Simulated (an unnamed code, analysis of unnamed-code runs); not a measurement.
# The vacancy V_F (site 2) in SrMgF4 (Cmc2_1) at charge +1

One charge state (+1) of a vacancy in SrMgF4 (Cmc2_1), run in a cell of 216 host atoms with 1 F taken out.

Main program and level: unnamed code; plane-wave PAW DFT, PBEsol; relaxation and single points of a defect supercell at fixed charge in a uniform background.

### 1. The starting structure

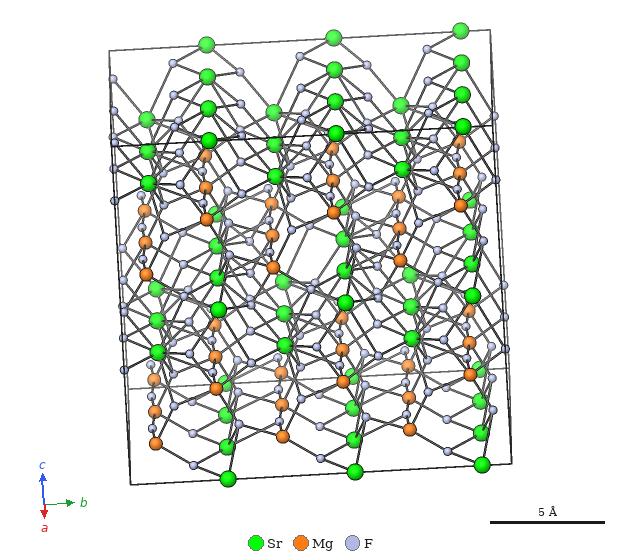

The starting structure, seen slightly off an axis (strontium green, magnesium orange, fluorine light blue). Some periodic images of atoms are drawn too.

The cell holds 215 atoms: 36 Sr, 36 Mg and 143 F. Its edges and angles: a = 11.789 Å, b = 16.816 Å, c = 15.006 Å, α = 90.0°, β = 105.2°, γ = 90.0°. It derives from SrMgF4 (space group Cmc2_1). Nearest the centre at fractional (0.280, 0.397, 0.339): Mg4 at 1.96 Å, Sr97 at 2.48 Å, Sr26 at 2.48 Å, F10 at 2.75 Å, F30 at 2.78 Å, F104 at 2.79 Å, F32 at 2.79 Å, F83 at 2.85 Å. The cell carries charge +1.

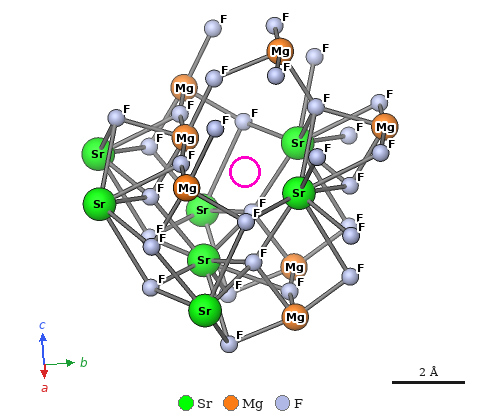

The atoms within 5 Å of the centre. A ring marks the centre wherever it is empty.

Known beforehand: the electronic dielectric constant, (2.24, 2.16, 2.21), and the static one, (7.57, 17.43, 8.17), computed on the host (DFPT, PBEsol).

The cell's shortest repeat is 11.8 Å.

### 2. Geometry, PBEsol

Each atom starts 0.08 Å or so off its site in a random direction. Forces are taken at the zone centre alone. The cell holds 1 electron fewer than the neutral one, with a uniform background that keeps it neutral on the whole.

qp1.relax_smeared/input.yaml

```yaml
crystal:
  lattice:
    - [3.92954241, 0.0, 0.0]
    - [0.0, 0.0, -5.60544455]
    - [-1.96477121, 7.24099397, 0.0]
  atoms:
    - { symbol: Sr, position: [0.65978086, 0.96071769, 0.31956173] }
    - { symbol: Sr, position: [0.34021914, 0.46071769, 0.68043828] }
    - { symbol: Mg, position: [0.08398641, 0.40507463, 0.16797282] }
    - { symbol: Mg, position: [0.91601359, 0.90507463, 0.83202718] }
    - { symbol: F, position: [0.16138361, 0.69183168, 0.32276723] }
    - { symbol: F, position: [0.83861639, 0.19183168, 0.67723277] }
    - { symbol: F, position: [0.96475312, 0.56635698, 0.92950623] }
    - { symbol: F, position: [0.03524688, 0.06635698, 0.07049377] }
    - { symbol: F, position: [0.20213449, 0.21277223, 0.40426898] }
    - { symbol: F, position: [0.79786551, 0.71277223, 0.59573102] }
    - { symbol: F, position: [0.58582845, 0.38026579, 0.17165689] }
    - { symbol: F, position: [0.41417155, 0.88026579, 0.82834311] }
  supercell: [3, 3, 2]
  defects: [{ vacancy: 29 }]
total_charge: 1
basis:
  ecutwfc: 420
  xc_grid: 2
hamiltonian:
  xc: pbesol
kpoints:
  mp_grid: { grid: [1, 1, 1] }
scf:
  occupations: { method: fermi_dirac, width: 0.01 }
  max_iter: 80
output:
  forces: true
  charged_corrections: { epsilon: [2.24, 2.16, 2.21], static_epsilon: [7.57, 17.43, 8.17] }
relax:
  f_tol: 0.01
  max_steps: 80
  random_displacement: { amplitude: 0.08, seed: 7 }
checkpoint:
  write: "../qp1.relax_smeared.run"
  compress: false
  write_wavefunctions: true
  write_every: 100000
```

Started as:

```console
> dft run input.yaml --threads 12 --pin off --max-ram 56524MiB --backend cuda --events-out ev --progress --plain --runs-dir out --max-vram 78GiB
```

Numbers of over 12 decimals in the logs are rounded to 6 here.

The log of the run:

```text
[... repeated set-up lines and file paths are left out, and long positions are rounded to six places ...]
Engine: dft, aarch64-unknown-linux-gnu
Pseudopotentials: kind: paw
Pseudopotential: Sr, paw, valence charge 10, recommended cutoff 420 eV (normal), Sr.paw
Pseudopotential: Mg, paw, valence charge 10, recommended cutoff 420 eV (normal), Mg.paw
Pseudopotential: F, paw, valence charge 7, recommended cutoff 420 eV (normal), F.paw
Functional definition: PBEsol
  exchange = pbesol_x
  correlation = pbesol_c
[...]
Crystal: 215 atoms, lattice volume = 2870.931 Å³
Basis set: ecut = 420 eV, 56191 PW (Γ), exchange–correlation on 160×240×216 points (8 copies of the dense FFT grid, shifted against one another)
Bands: 1075, of which v1, the nominal top of the filled ones, is band 860 counted from 1 (859 counted from 0)
Symmetry: 1 space group operations
k-points: 1
Non-local potential: Sr, projectors of the file, l = 0: 3, l = 1: 2, l = 2: 2
Non-local potential: Mg, projectors of the file, l = 0: 3, l = 1: 2, l = 2: 1
Non-local potential: F, projectors of the file, l = 0: 2, l = 1: 2, l = 2: 1
PAW form: soft (Blöchl's): semilocal exchange-correlation on the pseudo side does not see the compensation charge
PAW frozen core: Sr, regenerated for the run's functional, and the local potential with it (the file was generated under x = pbe(κ = 0.804, μ = 0.219515), c = pbe(β = 0.066725))
PAW frozen core: Mg, regenerated for the run's functional, and the local potential with it (the file was generated under x = pbe(κ = 0.804, μ = 0.219515), c = pbe(β = 0.066725))
PAW frozen core: F, regenerated for the run's functional, and the local potential with it (the file was generated under x = pbe(κ = 0.804, μ = 0.219515), c = pbe(β = 0.066725))
PAW one-centre angular grid: Sr, 110 points (default); XC on 64 Gauss nodes
PAW one-centre angular grid: Mg, 110 points (default); XC on 64 Gauss nodes
PAW one-centre angular grid: F, 110 points (default); XC on 64 Gauss nodes
Initial density: superposition of atomic densities (neutral atoms scaled as one to the charged cell's electrons: chi_scale 0, normalization atom), corrected by the library's trained network
Initial wavefunctions: pseudopotential atomic-orbital guess
[...]
Functional: x = pbesol(κ = 0.804, μ = 0.123457), c = pbesol(β = 0.046)
SCF iter   1: F=—  HF=-309417.652433 eV  |F-HF|=—  |Δ(HF+E_count)|=         —  Δρ=1.22e-2  dr2=3.05e0  ethr=1.77e-3  ⟨swp⟩=7.0  Hψ=4840  notcnv=0  defer=186
preconditioner: auto → Resta (q_TF=auto, 2.505 Å⁻¹)  ε∞=3.2  [insulator: Δε(μ)=4.243 eV  Ē_g=17.050 eV  σ=0.010 eV  W_gap=1.00  n_scr=766 (ndim 8)  ℏωp=25.6 eV  f_vac=0.106  D(μ)=0.00/eV (n_scr^D=0)  ε∞_Penn≈3.2]
SCF iter   2: F=—  HF=-309416.910290 eV  |F-HF|=—  |Δ(HF+E_count)|=   7.42e-1  Δρ=2.09e-3  dr2=2.64e-1  ethr=1.78e-4  ⟨swp⟩=2.0  Hψ=1923  notcnv=0  defer=208
[...]
SCF iter   9: F=-309416.854453 eV  HF=-309416.854453 eV  |F-HF|=3.49e-10  |Δ(HF+E_count)|=   5.17e-7  Δρ=3.96e-6  dr2=4.31e-7  ethr=1.45e-10  ⟨swp⟩=4.0  Hψ=3092  notcnv=0
SCF 1 converged in 9 iterations: F = -309416.854453 eV  dr2 = 4.31e-7
  greatest PAW one-centre occupation: 1.000 electrons in one spin orbital (limit 2), on the Mg atom at site 49 (counted from 0), in its partial waves of l = 0
relax step   1: F+E_penalty+E_count = -309416.85445340 eV  Δ(F+E_penalty+E_count) = +0.000e0 eV  max|allowed force component| = 1.871e0 eV/Å  Δτ_max = 0.0000 Å  (9 SCF iters, dr2 threshold 2.50e-6 eV, accepted)
[... the SCF cycles and remarks between the steps are left out from here to the last step ...]
relax step   2: F+E_penalty+E_count = -309420.68827921 eV  Δ(F+E_penalty+E_count) = -3.834e0 eV  max|allowed force component| = 1.168e0 eV/Å  Δτ_max = 0.1948 Å  (7 SCF iters, dr2 threshold 1.00e-4 eV, accepted)
relax step   3: F+E_penalty+E_count = -309422.94081020 eV  Δ(F+E_penalty+E_count) = -2.253e0 eV  max|allowed force component| = 2.422e-1 eV/Å  Δτ_max = 0.2000 Å  (7 SCF iters, dr2 threshold 8.52e-5 eV, accepted)
relax step   4: F+E_penalty+E_count = -309423.01340745 eV  Δ(F+E_penalty+E_count) = -7.260e-2 eV  max|allowed force component| = 9.959e-2 eV/Å  Δτ_max = 0.2000 Å  (7 SCF iters, dr2 threshold 3.67e-6 eV, accepted)
relax step   5: F+E_penalty+E_count = -309423.03093069 eV  Δ(F+E_penalty+E_count) = -1.752e-2 eV  max|allowed force component| = 1.342e-2 eV/Å  Δτ_max = 0.1121 Å  (7 SCF iters, dr2 threshold 6.20e-7 eV, accepted)
[...]
SCF 6 converged in 7 iterations: F = -309423.031838 eV  dr2 = 2.57e-8
relax step   6: F+E_penalty+E_count = -309423.03183752 eV  Δ(F+E_penalty+E_count) = -9.068e-4 eV  max|allowed force component| = 4.642e-3 eV/Å  Δτ_max = 0.0130 Å  (7 SCF iters, accepted)
[...]
SCF converged after 7 iterations
[...]
- { symbol: Mg, position: [0.693209, 0.136507, 0.583391] }
    - { symbol: Mg, position: [0.971333, 0.301547, 0.917311] }
    - { symbol: F, position: [0.721855, 0.230742, 0.664156] }
    - { symbol: F, position: [0.944973, 0.064452, 0.840269] }
    - { symbol: F, position: [0.987845, 0.189162, 0.965865] }
    - { symbol: F, position: [0.679369, 0.024556, 0.533792] }
    - { symbol: F, position: [0.737883, 0.071619, 0.700560] }
    - { symbol: F, position: [0.937999, 0.239851, 0.798529] }
    - { symbol: F, position: [0.859097, 0.133126, 0.576521] }
    - { symbol: F, position: [0.803136, 0.292750, 0.911048] }
    - { symbol: Sr, position: [0.885243, 0.652359, 0.155329] }
    - { symbol: Sr, position: [0.780636, 0.488768, 0.340918] }
    - { symbol: Mg, position: [0.696096, 0.467907, 0.086518] }
    - { symbol: Mg, position: [0.971864, 0.636919, 0.417346] }
    - { symbol: F, position: [0.720545, 0.563753, 0.162361] }
    - { symbol: F, position: [0.943457, 0.397595, 0.334622] }
    - { symbol: F, position: [0.989424, 0.521720, 0.462314] }
    - { symbol: F, position: [0.679948, 0.357397, 0.034609] }
    - { symbol: F, position: [0.734174, 0.403621, 0.203929] }
    - { symbol: F, position: [0.930097, 0.574103, 0.297262] }
    - { symbol: F, position: [0.868263, 0.460584, 0.097896] }
    - { symbol: F, position: [0.805896, 0.626141, 0.417076] }
    - { symbol: Sr, position: [0.888063, 0.655367, 0.663355] }
    - { symbol: Sr, position: [0.780971, 0.486922, 0.839734] }
    - { symbol: Mg, position: [0.695032, 0.469024, 0.583907] }
    - { symbol: Mg, position: [0.973044, 0.634049, 0.917427] }
    - { symbol: F, position: [0.722788, 0.563921, 0.662543] }
    - { symbol: F, position: [0.950074, 0.398647, 0.845248] }
    - { symbol: F, position: [0.982261, 0.522710, 0.969063] }
    - { symbol: F, position: [0.673810, 0.356001, 0.535329] }
    - { symbol: F, position: [0.739201, 0.404460, 0.702028] }
    - { symbol: F, position: [0.934889, 0.569741, 0.799939] }
    - { symbol: F, position: [0.860111, 0.458517, 0.579631] }
    - { symbol: F, position: [0.804194, 0.628670, 0.913151] }
    - { symbol: Sr, position: [0.885082, 0.984990, 0.157863] }
    - { symbol: Sr, position: [0.779972, 0.822020, 0.338691] }
    - { symbol: Mg, position: [0.694626, 0.800561, 0.083936] }
    - { symbol: Mg, position: [0.972940, 0.969562, 0.415934] }
    - { symbol: F, position: [0.721694, 0.895046, 0.163294] }
    - { symbol: F, position: [0.947459, 0.732690, 0.342070] }
    - { symbol: F, position: [0.986264, 0.857569, 0.465621] }
    - { symbol: F, position: [0.678670, 0.687522, 0.035214] }
    - { symbol: F, position: [0.735363, 0.736144, 0.201759] }
    - { symbol: F, position: [0.934432, 0.905568, 0.297928] }
    - { symbol: F, position: [0.860709, 0.792816, 0.081782] }
    - { symbol: F, position: [0.803925, 0.964038, 0.411117] }
    - { symbol: Sr, position: [0.885471, 0.986081, 0.656918] }
    - { symbol: Sr, position: [0.781708, 0.818023, 0.844121] }
    - { symbol: Mg, position: [0.694769, 0.802364, 0.583954] }
    - { symbol: Mg, position: [0.972085, 0.967594, 0.915075] }
    - { symbol: F, position: [0.718608, 0.898932, 0.658485] }
    - { symbol: F, position: [0.948411, 0.728969, 0.838603] }
    - { symbol: F, position: [0.992299, 0.854105, 0.964000] }
    - { symbol: F, position: [0.678667, 0.688592, 0.537264] }
    - { symbol: F, position: [0.734282, 0.739305, 0.703410] }
    - { symbol: F, position: [0.928672, 0.904072, 0.796946] }
    - { symbol: F, position: [0.862767, 0.793659, 0.587215] }
    - { symbol: F, position: [0.807877, 0.957230, 0.920897] }
```

It took 12 s on 1 × NVIDIA GB200 with 12 threads of Arm Neoverse V2, shared host; peak memory 2.7 GiB.

Relaxation path:

| step | energy less that of the first step (eV) | largest force component (eV/Å) |
| --- | --- | --- |
| 1 | 0.0000 | 1.8707 |
| 3 | -6.0864 | 0.2422 |
| 5 | -6.1765 | 0.0134 |
| 6 | -6.1774 | 0.0046 |

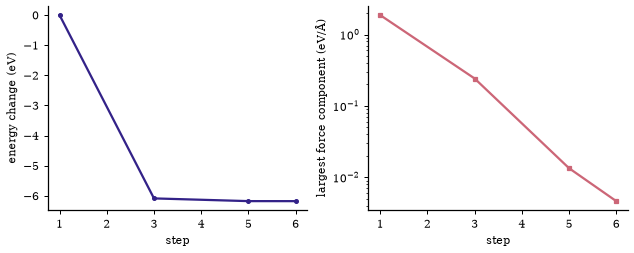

Energy and largest force along the relaxation.

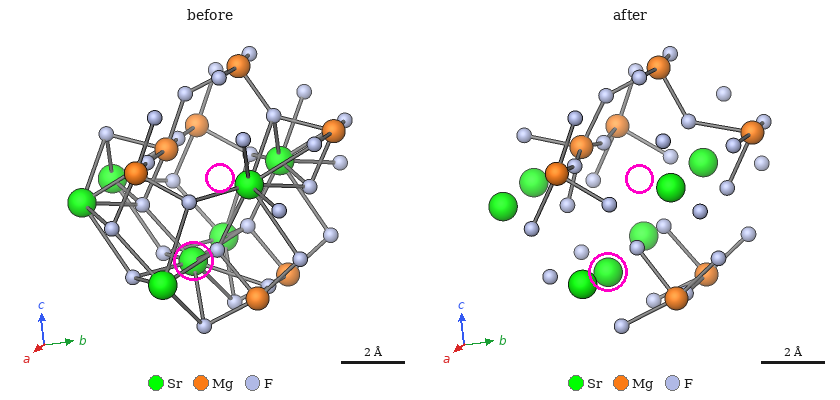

Before and after: the atoms that start within 5 Å of the centre. Sr1, which moves most, is ringed if it is among them. A ring with no atom in it marks the empty centre.

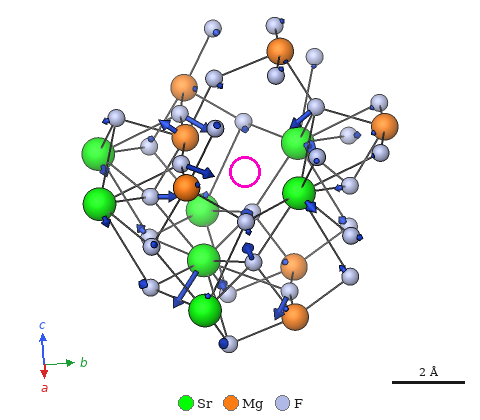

Displacements in the relaxation from the typed sites near the centre, exaggerated, the mean shift taken out; the longest in the cell stands for 0.38 Å. A ring marks the centre wherever it is empty.

The atoms that moved most (Å, from the sites as typed, ahead of the random displacement, the mean shift of all atoms taken out):

| atom | dx | dy | dz | length |
| --- | --- | --- | --- | --- |
| Sr1 | -0.003 | -0.319 | 0.214 | 0.384 |
| F83 | -0.064 | -0.130 | -0.223 | 0.267 |
| F12 | 0.061 | -0.123 | -0.209 | 0.250 |
| F32 | 0.235 | 0.066 | 0.051 | 0.249 |
| F104 | -0.223 | 0.058 | 0.047 | 0.235 |
| F30 | 0.003 | -0.142 | 0.183 | 0.232 |
| F34 | -0.003 | -0.201 | 0.109 | 0.229 |
| F24 | 0.004 | 0.210 | -0.006 | 0.210 |

The largest force component ends at 0.0046 eV/Å, within the tolerance of 0.01 eV/Å. The energy fell by 6.18 eV, counted from the randomly displaced start.

Neighbours of the ideal centre at the end:

| atom | distance (Å) |
| --- | --- |
| Mg4 | 2.145 |
| F30 | 2.553 |
| F32 | 2.574 |
| F10 | 2.579 |
| F104 | 2.592 |
| Sr97 | 2.613 |
| Sr26 | 2.614 |
| F83 | 2.623 |
| F12 | 2.632 |

### 3. Single point on the relaxed structure

This run also reports how far each state near the gap is spread.

qp1.point/input.yaml

```yaml
crystal:
  checkpoint: "../qp1.relax_smeared.run"
  host: checkpoint
total_charge: 1
basis:
  ecutwfc: 420
  xc_grid: 2
hamiltonian:
  xc: pbesol
kpoints:
  mp_grid: { grid: [1, 1, 1] }
scf:
  occupations: { method: fermi_dirac, width: 0.01 }
  max_iter: 80
output:
  forces: true
  eigenvalues: true
  charged_corrections:
    epsilon: [2.24, 2.16, 2.21]
    static_epsilon: [7.57, 17.43, 8.17]
    defect_position: [0.279539, 0.397277, 0.338616]
  eigenstates: { localisation: true }
  populations: true
  band_densities: [{ bands: [v1, v1] }, { bands: [c1, c1] }]
  write_density: true
  write_potential: true
  volumetric_format: npy
checkpoint:
  read: "../qp1.relax_smeared.run"
  write: "../qp1.point.run"
  compress: false
  write_wavefunctions: false
  write_every: 100000
```

The log of the run:

```text
crystal.checkpoint: the structure is that of <dir>, a `relax` run, at its step 6: its result, under pbesol at a charge of 1 e; 215 atoms read, 0 with a starting moment; crystal.structure_sha256 for th [...]
[...]
Crystal: 215 atoms, lattice volume = 2870.931 Å³
Basis set: ecut = 420 eV, 56191 PW (Γ), exchange–correlation on 160×240×216 points (8 copies of the dense FFT grid, shifted against one another)
Bands: 1075, of which v1, the nominal top of the filled ones, is band 860 counted from 1 (859 counted from 0)
[...]
SCF iter   2: F=-309423.031838 eV  HF=-309423.031838 eV  |F-HF|=5.06e-9  |Δ(HF+E_count)|=  9.90e-10  Δρ=3.40e-7  dr2=3.46e-9  ethr=1.49e-12  ⟨swp⟩=8.0  Hψ=6196  notcnv=0
SCF 1 converged in 2 iterations: F = -309423.031838 eV  dr2 = 3.46e-9
[...]
SCF converged after 2 iterations
Free energy (F): -309423.031838 eV
[...]
Fermi energy:    6.273426 eV
[...]
spilling = 0.006343 (of n_electrons = 1720.000000)
--- Band densities, each state counted as filled ---
[...]
```

The job ended after 5 s (1 × NVIDIA GB200 with 12 threads; peak memory 2.5 GiB; 27 s of CPU time).

From eigenstates.tsv, first k-point; energies on the run's zero. The participation number counts the atoms that a state is spread over, of 215; bands count from 0.

| spin | band | energy (eV) | occupation | participation | largest share on | share |
| --- | --- | --- | --- | --- | --- | --- |
| both | 854 | 2.912 | 2.00 | 32.3 | F136 | 0.12 |
| both | 855 | 2.919 | 2.00 | 36.7 | F94 | 0.08 |
| both | 856 | 2.933 | 2.00 | 35.1 | F197 | 0.08 |
| both | 857 | 2.939 | 2.00 | 33.4 | F203 | 0.09 |
| both | 858 | 2.945 | 2.00 | 33.3 | F70 | 0.07 |
| both | 859 | 2.973 | 2.00 | 18.7 | F208 | 0.19 |
| both | 860 | 9.573 | 0.00 | 60.6 | Mg4 | 0.06 |
| both | 861 | 10.161 | 0.00 | 43.7 | Mg4 | 0.08 |
| both | 862 | 10.575 | 0.00 | 148.8 | F7 | 0.02 |
| both | 863 | 10.693 | 0.00 | 100.6 | F175 | 0.03 |
| both | 864 | 10.804 | 0.00 | 103.7 | F155 | 0.02 |

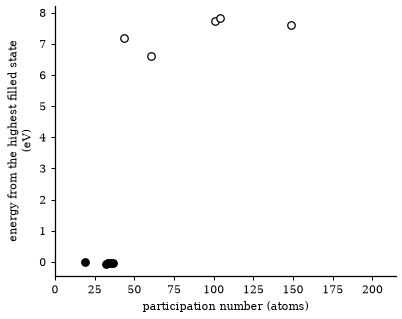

States next to the filling edge at the first k-point: energy against spread. Filled marks are occupied, open marks empty.

Under PBEsol at the zone centre alone, the highest filled state is spread over 19 of 215 atoms, and the lowest empty one, 6.60 eV above it, is spread over 61 of 215 atoms.

From the caveats of place-levels on the PBEsol run of this state at the zone centre alone, each cut to its opening words:

- charge +1: it parts from the run at its places by a charge that spreads by about 2.9 Å along one vector (2 Å or more is wide), by its potential at epsilon [2.24, 2.16, [...]
- charge +1: its only k-point is the zone centre, where a defect's energies can be off by tenths of an eV or more
- charge +1: its displacements don't fall off away from the defect: farther atoms stand 0.043 Å off the host's places

### 4. Results

```json
{
  "charge": "+1",
  "total moment": "none, the run has no spin polarisation",
  "energy gained in the first finished relaxation of this state as set up": "6.18 eV, from the randomly displaced start",
  "largest displacement from the ideal sites": "0.38 Å",
  "atoms nearest to the centre": "Mg 2.14, F 2.55, F 2.57, F 2.58, F 2.59, Sr 2.61, Sr 2.61, F 2.62, F 2.63 Å",
  "highest filled state at the first k-point": "spread over 19 of 215 atoms",
  "lowest empty state at the first k-point": "6.60 eV above it, spread over 61 of 215 atoms"
}
```

What this shows: At charge +1 the cell relaxes by 6.18 eV from its start (a figure that depends in part on that start) in its first finished relaxation; after the last one (PBEsol) atoms stand up to 0.38 Å from the ideal sites; at the first k-point the highest filled state is spread over 19 of 215 atoms and the lowest empty one lies 6.60 eV above it. place-levels (PBEsol) holds charge +1 at 0 μB, and puts (+1/0) at 5.83 eV above the valence top, with a gap of 6.80 eV. The energy fell by 6.177 eV from the randomly displaced start; against the sites as typed, Sr1 ends farthest off, by 0.38 Å, once the mean shift is taken out. Against a neutral run at the same places, place-levels reads the difference in charge as wide (2.85 Å where it is widest against the cell, wide from 1.97 Å); the carrier so read can be that of either run. What this leaves open: PBEsol makes the gap too small and tends to spread out bound carriers.

[Logs are printed without paths, hosts, clocks, repeated set-up lines and the standing remarks that a program may print on its own settings, such as how far it seeks lower states.]

[Hosts, paths, dates, database ids (printed as entryN), source tags and the programs' standing remarks are cut or masked in the printed files.]

[A defect's name tells the site on which it was built; relaxed atoms can leave that site.]

[For some hosts the program warned that the k-mesh of the response run may be too coarse for force constants and the static dielectric constant; such warnings are not shown here.]
